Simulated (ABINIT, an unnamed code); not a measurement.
# RbAsF6 (R-3): Bethe-Salpeter spectra with ABINIT, part 2 of 3

Wanted: excitons and ε₂ of RbAsF6 (R-3), with cost.

ABINIT 10.8.3 and the unnamed code; PBEsol and many-body steps on it, plane waves. Known limits of the many-body steps: not at the basis limit; no spin-orbit coupling; coarse k mesh; bindings not settled in the k mesh.

So far. Step 5 (Excitons): The lowest state lies at 7.149 eV, 3.436 eV under the direct gap. Step 6 (Triplet (no exchange term)): The lowest triplet lies at 7.041 eV; without spin-orbit coupling triplets are dark, so no spectrum is read.

## 7. Beyond Tamm-Dancoff

Level of this step: Bethe-Salpeter equation on PBEsol with a scissors shift, plane waves, norm-conserving pseudopotentials (ABINIT).

run.abi reads:

```
acell 3*1.0 Angstrom
rprim 
  3.717458802479 2.146275840312 2.475880428600
  -3.717458802479 2.146275840312 2.475880428600
  0.000000000000 -4.292551680625 2.475880428600
ntypat 3
znucl 37 33 9
natom 8
typat 1 2 3 3 3 3 3 3
xred 
  0.500000000000 0.500000000000 0.500000000000
  0.000000000000 0.000000000000 0.000000000000
  0.077414800000 0.712012140000 0.799611640000
  0.799611640000 0.077414800000 0.712012140000
  0.287987860000 0.200388360000 0.922585200000
  0.200388360000 0.922585200000 0.287987860000
  0.922585200000 0.287987860000 0.200388360000
  0.712012140000 0.799611640000 0.077414800000
pp_dirpath "pseudos"
pseudos "Rb.upf, As.upf, F.upf"
ecut 44
ngkpt 2 2 2
nshiftk 1
shiftk 0 0 0
kptopt 1
chksymbreak 0
istwfk *1
occopt 1
irdwfk 1
optdriver 99
bs_calctype 1
mbpt_sciss 5.025 eV
bs_loband 24
nband 39
bs_exchange_term 1
bs_coulomb_term 11
bs_coupling 1
bs_algorithm 1
bs_freq_mesh 0 15 0.1 eV
zcut 0.15 eV
ecuteps 3.6
ecutwfn 22
inclvkb 2
irdscr 1
indata_prefix "in"
outdata_prefix "out"
tmpdata_prefix "tmp"
```

On the command line:

```console
$ OMP_NUM_THREADS=1 mpirun -n 4 abinit run.abi > log
```

Numbers of over 12 decimals in the logs are rounded to 6 here.

Log:

```text
.Version 10.8.3 of ABINIT. v10.8.2 released Aug 2026.

 Symmetries : space group R-3 (#148); Bravais hR (rhombohedral)
[... echo of the input left out ...]
== DATASET  1 ==================================================================
-   mpi_nproc: 4, omp_nthreads: 1 (-1 if OMP is not activated)

--- !DatasetInfo
iteration_state: {dtset: 1, }
dimensions: {natom: 8, nkpt: 4, mband: 39, nsppol: 1, nspinor: 1, nspden: 1, mpw: 3976, }
cutoff_energies: {ecut:  22.0, pawecutdg:  -1.0, }
electrons: {nelect:   7.40000000E+01, charge:   0.00000000E+00, occopt:   1.00000000E+00, tsmear:   1.00000000E-02, }

 Exciton: Calculation of dielectric properties by solving the Bethe-Salpeter equation
 in frequency domain and reciprocal space on a transitions basis set.
 Based on a program developed by L. Reining, V. Olevano, F. Sottile,
 S. Albrecht, and G. Onida. Incorporated in ABINIT by M. Giantomassi.

.Using double precision arithmetic ; gwpc =  8

[... cell and pseudopotentials left out ...]
--------------------------------------------------------------------------------

 ==== K-mesh for the wavefunctions ====
 Number of points in the irreducible wedge :     4
[... list of points left out ...]
 Together with  6 symmetry operations and time-reversal symmetry
 yields     8 points in the full Brillouin Zone.

 ==== Q-mesh for the screening function ====
 Number of points in the irreducible wedge :     4
[... list of points left out ...]
 Together with  6 symmetry operations and time-reversal symmetry
 yields     8 points in the full Brillouin Zone.

 vcoul_init : cutoff-mode = AUXILIARY_FUNCTION
 q-points for optical limit:   1
     1)      0.000010    0.000020    0.000030
 setmesh: FFT mesh size selected  =    27x   27x   27
          total number of points  =        19683

[...]
q = (  0.000000  0.000000  1.463270) [r.l.u.]
 q = (  1.118060 -1.118060  0.000000) [r.l.u.]
 q = (  0.645512  0.645512 -1.291025) [r.l.u.]
 q = (  0.744644  0.744644  0.744644) [r.l.u.]
 Number of electrons calculated from density =   73.6345; Expected =   74.0000
 average of density, n =  0.092060
 r_s =    1.3739
 omega_plasma =   29.2679 [eV]

. Writing resonant excitonic Hamiltonian on file out_BSR; file size=   0.00 [Gb].
. Writing coupling excitonic Hamiltonian on file out_BSC; file size=   0.00 [Gb].
. Direct diagonalization of the full excitonic Hamiltonian, Matrix size= 448
. Using LAPACK sequential version to solve FHv = ev with H positive definite.
 First excitonic eigenvalue:    7.15 [eV].
 Last  excitonic eigenvalue:   16.89 [eV].

 GW  direct gap      10.59  0.00 [eV]
 EXC direct gap       7.15  0.00 [eV]
 EXC binding energy   3.44  0.00 [eV]

 Excitonic eigenvalues up to the GW energy gap [eV]
225 (  7.15  0.00)
226 (  7.27  0.00)
227 (  7.27  0.00)
[...]
277 ( 10.56  0.00)
278 ( 10.56  0.00)

 Macroscopic dielectric function:
 omega [eV] <KS_RPA_nlf>  <GW_RPA_nlf>  <BSE>
   0.0000   1.2280   0.0000   1.1421   0.0000   1.1771  -0.0000
   0.1000   1.2280   0.0001   1.1421   0.0000   1.1771   0.0001
   0.2000   1.2281   0.0002   1.1421   0.0000   1.1772   0.0001
[...]
0.8000   1.2303   0.0009   1.1426   0.0002   1.1783   0.0005
   0.9000   1.2310   0.0010   1.1428   0.0002   1.1786   0.0005

 Writing KS-RPA macroscopic dielectric function without local fields to file: out_RPA_NLF_MDF
 Writing GW-RPA macroscopic dielectric function without local fields to file: out_GW_NLF_MDF
 Writing EXC Macroscopic dielectric function to file: out_EXC_MDF

== END DATASET(S) ==============================================================
================================================================================

 -outvars: echo values of variables after computation  --------
           etotal      0.0000000000E+00
            nband          39
             nkpt           4
          spgroup         148
 [... the other variables as echoed above ...]

 Calculation completed.
```

Numbers from this step:

```yaml
direct_gap_of_the_transition_levels: 10.59 eV
transitions_in_the_window: 224
lowest_state: 7.15 eV
binding_of_the_lowest_state_below_the_direct_gap: 3.435 eV
coulomb_term_of_one_mesh_cell: 2.103 eV
```

The binding is 1.6 times the screened Coulomb term of one mesh cell (2.10 eV), so it is not shown settled.

The lowest state lies at 7.150 eV, 3.435 eV under the direct gap.

The ε₂ has structure finer than the step of the table below, so its rows give means over 1 eV, whole bins alone (the curve runs from 0 to 15 eV). Peaks (eV: height): BSE 8.4: 2.40, 13.2: 0.735, 14.7: 0.890; no electron-hole interaction 11.2: 0.657, 12.2: 1.00; Kohn-Sham, no shift 6.1: 0.694, 7.2: 1.01, 10.0: 0.440, 11.1: 0.867, 11.7: 0.615, 12.8: 0.660.

Mean over the three Cartesian directions of q; broadening 0.15 eV; transition window only. Limits: finite bands, cutoff and mesh; no spin-orbit coupling; coarse k mesh; exciton not shown settled in the k mesh. ε₂ against photon energy; means over each step:

```tsv
photon energy (eV)	BSE	no electron-hole interaction	Kohn-Sham, no shift
1	5.7e-4	2.4e-4	0.00116
2	0.00125	5.0e-4	0.00261
3	0.00215	8.0e-4	0.00498
4	0.00358	0.00118	0.0101
5	0.00625	0.00169	0.0297
6	0.0128	0.00241	0.368
7	0.0430	0.00358	0.738
8	0.799	0.00571	0.346
9	0.478	0.0105	0.0489
10	0.0584	0.0291	0.248
11	0.0422	0.358	0.464
12	0.0336	0.732	0.333
13	0.369	0.363	0.403
14	0.361	0.0491	0.0381
```

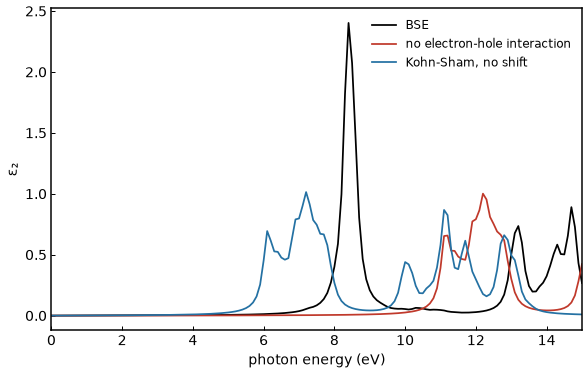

ε₂ against photon energy.

## 8. RPA with local fields (no direct term)

run.abi: that of step 7 with these lines changed.

```diff
@@ -32,9 +32,9 @@
 mbpt_sciss 5.025 eV
-bs_loband 24
+bs_loband 21
 nband 39
 bs_exchange_term 1
-bs_coulomb_term 11
-bs_coupling 1
-bs_algorithm 1
-bs_freq_mesh 0 15 0.1 eV
+bs_coulomb_term 0
+bs_coupling 0
+bs_algorithm 2
+bs_freq_mesh 0 17 0.1 eV
 zcut 0.15 eV
@@ -44,2 +44,4 @@
 irdscr 1
+bs_haydock_niter 300
+bs_haydock_tol -0.02 0
 indata_prefix "in"
```

Log:

```text
.Version 10.8.3 of ABINIT. v10.8.2 released Aug 2026.

 Symmetries : space group R-3 (#148); Bravais hR (rhombohedral)
[... echo of the input left out ...]
== DATASET  1 ==================================================================
-   mpi_nproc: 4, omp_nthreads: 1 (-1 if OMP is not activated)

--- !DatasetInfo
iteration_state: {dtset: 1, }
dimensions: {natom: 8, nkpt: 4, mband: 39, nsppol: 1, nspinor: 1, nspden: 1, mpw: 3976, }
cutoff_energies: {ecut:  22.0, pawecutdg:  -1.0, }
[...]
0.1000   1.3480   0.0001   1.2239   0.0000   1.2040   0.0075
   0.2000   1.3482   0.0003   1.2239   0.0001   1.2026   0.0188
[...]
0.8000   1.3510   0.0012   1.2246   0.0003   1.1567   0.0090
   0.9000   1.3518   0.0013   1.2248   0.0003   1.1595   0.0054

== END DATASET(S) ==============================================================
================================================================================

 -outvars: echo values of variables after computation  --------
           etotal      0.0000000000E+00
            nband          39
             nkpt           4
          spgroup         148
 [... the other variables as echoed above ...]

 Calculation completed.
```

Numbers from this step:

```yaml
direct_gap_of_the_transition_levels: 10.59 eV
transitions_in_the_window: 272
```

## 9. Dielectric constant by perturbation theory

This step: unnamed code; DFT, PBEsol, linear response to an electric field, plane waves, PAW.

ε∞ sets how strongly the crystal screens. Perturbation theory gives it with local fields and without a sum over empty bands.

input.yaml reads:

```yaml
crystal:
  lattice:
    - [3.7174588025, 2.1462758403, 2.4758804286]
    - [-3.7174588025, 2.1462758403, 2.4758804286]
    - [0.0, -4.2925516806, 2.4758804286]
  atoms:
    - { symbol: Rb, position: [0.5, 0.5, 0.5] }
    - { symbol: As, position: [0.0, 0.0, 0.0] }
    - { symbol: F, position: [0.0774148, 0.71201214, 0.79961164] }
    - { symbol: F, position: [0.79961164, 0.0774148, 0.71201214] }
    - { symbol: F, position: [0.28798786, 0.20038836, 0.9225852] }
    - { symbol: F, position: [0.20038836, 0.9225852, 0.28798786] }
    - { symbol: F, position: [0.9225852, 0.28798786, 0.20038836] }
    - { symbol: F, position: [0.71201214, 0.79961164, 0.0774148] }
kpoints:
  mp_grid: { grid: [4, 4, 4] }
hamiltonian:
  xc: pbesol
scf:
  occupations: { method: fixed }
dielectric: {}
```

On the command line:

```console
$ dft run input.yaml --threads 4 --pin off --max-ram 7372MiB --backend cpu --events-out ev --progress --plain --runs-dir out
```

Log:

```text
Engine: dft, aarch64-unknown-linux-gnu
Pseudopotentials: kind: paw
Pseudopotential: Rb, paw, valence charge 9, recommended cutoff 420 eV (normal), Rb.paw
Pseudopotential: As, paw, valence charge 15, recommended cutoff 420 eV (normal), As.paw
Pseudopotential: F, paw, valence charge 7, recommended cutoff 420 eV (normal), F.paw
Functional definition: PBEsol
  exchange = pbesol_x
  correlation = pbesol_c
[...]
site 3:
[...]
site 4:
[...]
site 5:
[...]
site 6:
[...]
0.28064    0.09472   -0.87906
    site 7:
        -0.60118   -0.08251   -0.06439
        -0.09469   -1.07772   -0.28902
        -0.05829   -0.29041   -0.87906
  Z* charge neutrality: 1.318e-5 e pre-enforcement
  k-mesh period / interband length: 19.8 Å / 0.91 Å = 21.67 at k = (0.0000, 0.0000, 0.0000), direct gap 5.622 eV — 14 or more, which is no proof of convergence
[key lines of the parts left out:]
SCF converged after 8 iterations
Free energy (F): -12835.623802 eV
Fermi energy:    0.774593 eV
```

Elapsed: 30 s, on 4 threads; peak memory 0.9 GiB; 1.9 min of CPU time.

The field response gives a mean ε∞ of 2.06, which the model screening below takes as its input.

## 10. Model screening

This step: ABINIT 10.8.3; Bethe-Salpeter equation on PBEsol with a scissors shift, plane waves, norm-conserving pseudopotentials.

run.abi: that of step 8 with these lines changed.

```diff
@@ -35,3 +35,3 @@
 bs_exchange_term 1
-bs_coulomb_term 0
+bs_coulomb_term 21
 bs_coupling 0
@@ -43,3 +43,4 @@
 inclvkb 2
-irdscr 1
+mdf_epsinf 2.06
+irdden 1
 bs_haydock_niter 300
```

On the command line:

```console
$ OMP_NUM_THREADS=1 mpirun -n 4 abinit run.abi > log
```

Log:

```text
.Version 10.8.3 of ABINIT. v10.8.2 released Aug 2026.

 Symmetries : space group R-3 (#148); Bravais hR (rhombohedral)
[... echo of the input left out ...]
== DATASET  1 ==================================================================
-   mpi_nproc: 4, omp_nthreads: 1 (-1 if OMP is not activated)

--- !DatasetInfo
iteration_state: {dtset: 1, }
dimensions: {natom: 8, nkpt: 4, mband: 39, nsppol: 1, nspinor: 1, nspden: 1, mpw: 3976, }
cutoff_energies: {ecut:  22.0, pawecutdg:  -1.0, }
[...]
0.1000   1.3480   0.0001   1.2239   0.0000   1.2678   0.0001
   0.2000   1.3482   0.0003   1.2239   0.0001   1.2678   0.0001
[...]
0.8000   1.3510   0.0012   1.2246   0.0003   1.2691   0.0005
   0.9000   1.3518   0.0013   1.2248   0.0003   1.2695   0.0006

== END DATASET(S) ==============================================================
================================================================================

 -outvars: echo values of variables after computation  --------
           etotal      0.0000000000E+00
            nband          39
             nkpt           4
          spgroup         148
 [... the other variables as echoed above ...]

 Calculation completed.
```

This step gave:

```yaml
direct_gap_of_the_transition_levels: 10.59 eV
transitions_in_the_window: 272
coulomb_term_of_one_mesh_cell: 2.018 eV
```

## 11. Empty states on the mesh, 4×4×4 mesh, 57 bands

This step: DFT, PBEsol, plane waves, norm-conserving pseudopotentials.

run.abi: that of step 10 with these lines changed.

```diff
@@ -21,28 +21,15 @@
 ecut 44
-ngkpt 2 2 2
+ngkpt 4 4 4
 nshiftk 1
-shiftk 0 0 0
-kptopt 1
+shiftk 0.11 0.21 0.31
+kptopt 3
 chksymbreak 0
+iscf -2
+irdden 1
 istwfk *1
-occopt 1
-irdwfk 1
-optdriver 99
-bs_calctype 1
-mbpt_sciss 5.025 eV
-bs_loband 21
-nband 39
-bs_exchange_term 1
-bs_coulomb_term 21
-bs_coupling 0
-bs_algorithm 2
-bs_freq_mesh 0 17 0.1 eV
-zcut 0.15 eV
-ecuteps 3.6
-ecutwfn 22
-inclvkb 2
-mdf_epsinf 2.06
-irdden 1
-bs_haydock_niter 300
-bs_haydock_tol -0.02 0
+nband 57
+nbdbuf 4
+tolwfr 1e-09
+nstep 60
+prtvol 0
 indata_prefix "in"
```

Log:

```text
.Version 10.8.3 of ABINIT. v10.8.2 released Aug 2026.

 Symmetries : space group R-3 (#148); Bravais hR (rhombohedral)
[... echo of the input left out ...]
== DATASET  1 ==================================================================
-   mpi_nproc: 4, omp_nthreads: 1 (-1 if OMP is not activated)

--- !DatasetInfo
iteration_state: {dtset: 1, }
dimensions: {natom: 8, nkpt: 64, mband: 57, nsppol: 1, nspinor: 1, nspden: 1, mpw: 11182, }
cutoff_energies: {ecut:  44.0, pawecutdg:  -1.0, }
[...]
0.35040    0.37929    0.38018    0.38443    0.41535    0.41727    0.42020    0.49857
   0.50963    0.51088    0.54602    0.55819    0.56067    0.56218    0.65730    0.66603
   0.68798
 prteigrs : prtvol=0 or 1, do not print more k-points.

== END DATASET(S) ==============================================================
================================================================================

 -outvars: echo values of variables after computation  --------
            nband          57
             nkpt          64
          spgroup         148
 [... the other variables as echoed above ...]

 Calculation completed.
```

Numbers from this step:

```yaml
gap: 5.641 eV
k_of_the_valence_top: 0.0275, 0.0525, 0.0775
k_of_the_conduction_bottom: 0.0275, 0.0525, 0.0775
least_direct_gap: 5.641 eV
k_points_computed: 64
lowest_point_of_the_top_converged_band_above_the_valence_top: 17.20 eV
```

On this mesh the gap is 5.641 eV.

## 12. Denser, shifted k mesh (4×4×4)

This step: Bethe-Salpeter equation on PBEsol with a scissors shift, plane waves, norm-conserving pseudopotentials.

run.abi: that of step 11 with these lines changed.

```diff
@@ -26,10 +26,23 @@
 chksymbreak 0
-iscf -2
+istwfk *1
+occopt 1
+irdwfk 1
+optdriver 99
+bs_calctype 1
+mbpt_sciss 5.025 eV
+bs_loband 21
+nband 39
+bs_exchange_term 1
+bs_coulomb_term 21
+bs_coupling 0
+bs_algorithm 2
+bs_freq_mesh 0 17 0.1 eV
+zcut 0.15 eV
+ecuteps 3
+ecutwfn 22
+inclvkb 2
+mdf_epsinf 2.06
 irdden 1
-istwfk *1
-nband 57
-nbdbuf 4
-tolwfr 1e-09
-nstep 60
-prtvol 0
+bs_haydock_niter 300
+bs_haydock_tol -0.02 0
 indata_prefix "in"
```

Log:

```text
.Version 10.8.3 of ABINIT. v10.8.2 released Aug 2026.

 Symmetries : space group R-3 (#148); Bravais hR (rhombohedral)
[... echo of the input left out ...]
== DATASET  1 ==================================================================
-   mpi_nproc: 4, omp_nthreads: 1 (-1 if OMP is not activated)

--- !DatasetInfo
iteration_state: {dtset: 1, }
dimensions: {natom: 8, nkpt: 64, mband: 39, nsppol: 1, nspinor: 1, nspden: 1, mpw: 3964, }
cutoff_energies: {ecut:  22.0, pawecutdg:  -1.0, }
[...]
0.1000   1.3364   0.0001   1.2170   0.0000   1.2622   0.0001
   0.2000   1.3365   0.0003   1.2170   0.0001   1.2623   0.0001
[...]
0.8000   1.3392   0.0011   1.2177   0.0003   1.2635   0.0005
   0.9000   1.3400   0.0012   1.2179   0.0003   1.2639   0.0006

== END DATASET(S) ==============================================================
================================================================================

 -outvars: echo values of variables after computation  --------
           etotal      0.0000000000E+00
            nband          39
             nkpt          64
          spgroup         148
 [... the other variables as echoed above ...]

 Calculation completed.
```

Numbers from this step:

```yaml
direct_gap_of_the_transition_levels: 10.67 eV
transitions_in_the_window: 2176
coulomb_term_of_one_mesh_cell: 1.009 eV
```

## 13. Empty states on the mesh, 4×4×4 mesh, 57 bands

This step: DFT, PBEsol, plane waves, norm-conserving pseudopotentials.

run.abi: that of step 12 with these lines changed.

```diff
@@ -26,23 +26,10 @@
 chksymbreak 0
+iscf -2
+irdden 1
 istwfk *1
-occopt 1
-irdwfk 1
-optdriver 99
-bs_calctype 1
-mbpt_sciss 5.025 eV
-bs_loband 21
-nband 39
-bs_exchange_term 1
-bs_coulomb_term 21
-bs_coupling 0
-bs_algorithm 2
-bs_freq_mesh 0 17 0.1 eV
-zcut 0.15 eV
-ecuteps 3
-ecutwfn 22
-inclvkb 2
-mdf_epsinf 2.06
-irdden 1
-bs_haydock_niter 300
-bs_haydock_tol -0.02 0
+nband 57
+nbdbuf 4
+tolwfr 1e-09
+nstep 60
+prtvol 0
 indata_prefix "in"
```

Log:

```text
.Version 10.8.3 of ABINIT. v10.8.2 released Aug 2026.

 Symmetries : space group R-3 (#148); Bravais hR (rhombohedral)
[... echo of the input left out ...]
== DATASET  1 ==================================================================
-   mpi_nproc: 4, omp_nthreads: 1 (-1 if OMP is not activated)

--- !DatasetInfo
iteration_state: {dtset: 1, }
dimensions: {natom: 8, nkpt: 64, mband: 57, nsppol: 1, nspinor: 1, nspden: 1, mpw: 11182, }
cutoff_energies: {ecut:  44.0, pawecutdg:  -1.0, }
[...]
0.35040    0.37929    0.38018    0.38443    0.41535    0.41727    0.42020    0.49857
   0.50963    0.51088    0.54602    0.55819    0.56067    0.56218    0.65730    0.66603
   0.68798
 prteigrs : prtvol=0 or 1, do not print more k-points.

== END DATASET(S) ==============================================================
================================================================================

 -outvars: echo values of variables after computation  --------
            nband          57
             nkpt          64
          spgroup         148
 [... the other variables as echoed above ...]

 Calculation completed.
```

Numbers from this step:

- gap: 5.641 eV
- k of the valence top: 0.0275, 0.0525, 0.0775
- k of the conduction bottom: 0.0275, 0.0525, 0.0775
- least direct gap: 5.641 eV
- k points computed: 64
- lowest point of the top converged band, above the valence top: 17.20 eV

On this mesh the gap is 5.641 eV.

## 14. Denser, shifted k mesh (4×4×4)

This step: Bethe-Salpeter equation on PBEsol with a scissors shift, plane waves, norm-conserving pseudopotentials.

run.abi: that of step 13 with these lines changed.

```diff
@@ -26,10 +26,23 @@
 chksymbreak 0
-iscf -2
+istwfk *1
+occopt 1
+irdwfk 1
+optdriver 99
+bs_calctype 1
+mbpt_sciss 5.025 eV
+bs_loband 21
+nband 39
+bs_exchange_term 1
+bs_coulomb_term 21
+bs_coupling 0
+bs_algorithm 2
+bs_freq_mesh 0 17 0.1 eV
+zcut 0.15 eV
+ecuteps 3
+ecutwfn 22
+inclvkb 2
+mdf_epsinf 2.06
 irdden 1
-istwfk *1
-nband 57
-nbdbuf 4
-tolwfr 1e-09
-nstep 60
-prtvol 0
+bs_haydock_niter 300
+bs_haydock_tol -0.02 0
 indata_prefix "in"
```

Log:

```text
.Version 10.8.3 of ABINIT. v10.8.2 released Aug 2026.

 Symmetries : space group R-3 (#148); Bravais hR (rhombohedral)
[... echo of the input left out ...]
== DATASET  1 ==================================================================
-   mpi_nproc: 4, omp_nthreads: 1 (-1 if OMP is not activated)

--- !DatasetInfo
iteration_state: {dtset: 1, }
dimensions: {natom: 8, nkpt: 64, mband: 39, nsppol: 1, nspinor: 1, nspden: 1, mpw: 3964, }
cutoff_energies: {ecut:  22.0, pawecutdg:  -1.0, }
[...]
0.1000   1.3364   0.0001   1.2170   0.0000   1.2622   0.0001
   0.2000   1.3365   0.0003   1.2170   0.0001   1.2623   0.0001
[...]
0.8000   1.3392   0.0011   1.2177   0.0003   1.2635   0.0005
   0.9000   1.3400   0.0012   1.2179   0.0003   1.2639   0.0006

== END DATASET(S) ==============================================================
================================================================================

 -outvars: echo values of variables after computation  --------
           etotal      0.0000000000E+00
            nband          39
             nkpt          64
          spgroup         148
 [... the other variables as echoed above ...]

 Calculation completed.
```

Numbers from this step:

```yaml
direct_gap_of_the_transition_levels: 10.67 eV
transitions_in_the_window: 2176
coulomb_term_of_one_mesh_cell: 1.009 eV
```

(Continued in part 3 of 3.)

[Paths, hosts, dates, memory and timing lines, banners, echoed tables and standing remarks are left out of the program output.]

[Logs are printed without paths, hosts, clocks, repeated set-up lines and the standing remarks that a program may print on its own settings, such as how far it seeks lower states.]

[Runs of the session that timed out or met a known fault of the program may be left out.]

[Hosts, paths, dates, database ids (printed as entryN), source tags and the programs' standing remarks are cut or masked in the printed files.]

[G0W0 gaps are taken among the corrected bands and points alone; a level outside them can change the order at an edge.]

[Where the unnamed code stands beside ABINIT at settings called matched, ABINIT's density can come from a denser mesh and the files from another edition; pairs whose starting gaps differed by over 0.03 eV were left out, so agreement reads better than it is.]
